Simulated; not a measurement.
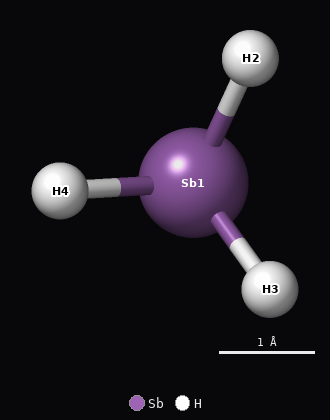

**Figure 1.** The input geometry (ball-and-stick view, seen on its broad side; atoms are numbered from 1 in the order of the input). Sticks mark near contacts. Bond lengths as drawn: H–Sb 1.71 Å.

## Run report: SbH₃, single-point calculation

System: SbH₃.
Method: RKS PBE-D4/def2-TZVPPD.

The input adds 3 ghost centres (basis functions without nuclei or electrons, not drawn) at the places of a partner molecule, so the energy is that in the basis of the pair. The geometry: rigid move from PBE0-D4/def2-TZVP.

**The input**
```yaml
crystal:
  periodic: [false, false, false]
  atoms:
    - {symbol: Sb, position_ang: [-0.007992, 0.190372, 1.876295]}
    - {symbol: H, position_ang: [1.345037, -0.248536, 0.930976]}
    - {symbol: H, position_ang: [-0.360115, 1.495238, 0.829515]}
    - {symbol: H, position_ang: [-1.020362, -0.850438, 0.976150]}
basis:
  gaussian:
    orbitals: "def2-TZVPPD.json"
    ghost_atoms:
      - {symbol: S, position_ang: [0.051020, -0.096088, -2.444191]}
      - {symbol: H, position_ang: [-0.021643, 0.637910, -1.322823]}
      - {symbol: H, position_ang: [0.022457, -1.243453, -1.750074]}
hamiltonian: {xc: pbe, dispersion: d4}
```

Machine: 2 threads of Arm Neoverse V2, 23 GiB of memory available, shared host.

Launch command:
```bash
dft run in.yaml --threads 2 --pin off --events-out ev --progress --plain --max-ram 5222MiB
```

**What the program printed**
```
Functional definition: PBE
  name "PBE"
  cite "Perdew, Burke & Ernzerhof, Phys. Rev. Lett. 77, 3865 (1996) doi:10.1103/PhysRevLett.77.3865"
  parent pbe
  parameter kappa = 0.804
  parameter beta = 0.06672455060314922
  exchange = pbe_x(kappa = kappa, mu = beta*pi^2/3)
  correlation = pbe_c(beta = beta)
1009 factors; their error is unknown
mean field evaluation 1: about -6584.8636 eV, gradient 1.4e1 eV
mean field evaluation 2: about -6584.8528 eV, gradient 1.6e1 eV
mean field evaluation 4: about -6585.6032 eV, gradient 7.0e-1 eV
mean field evaluation 8: about -6585.5929 eV, gradient 6.2e-3 eV
mean field -6585.59293938 eV, -242.0160766468 hartree, gradient 1.6e-5 eV, S^2 0.000000; 0 other end points of the search recorded, 0 dependent functions left out
reference -6585.59298314 eV, -242.0160782550 hartree; 13, 13 occupied and 179, 179 virtual orbitals, 1009 factors
Total energy: -6585.63483789 eV, -242.0176163890 hartree
```

**Key numbers**

```csv
quantity,value
outcome,converged
total energy,−6585.6348 eV
mean-field energy,−6585.5930 eV
dispersion energy,−0.0419 eV
SCF solution under orbital rotations,stable
wall time,1.3 s (CPU time 2.4 s)
peak memory,0.4 GiB
```
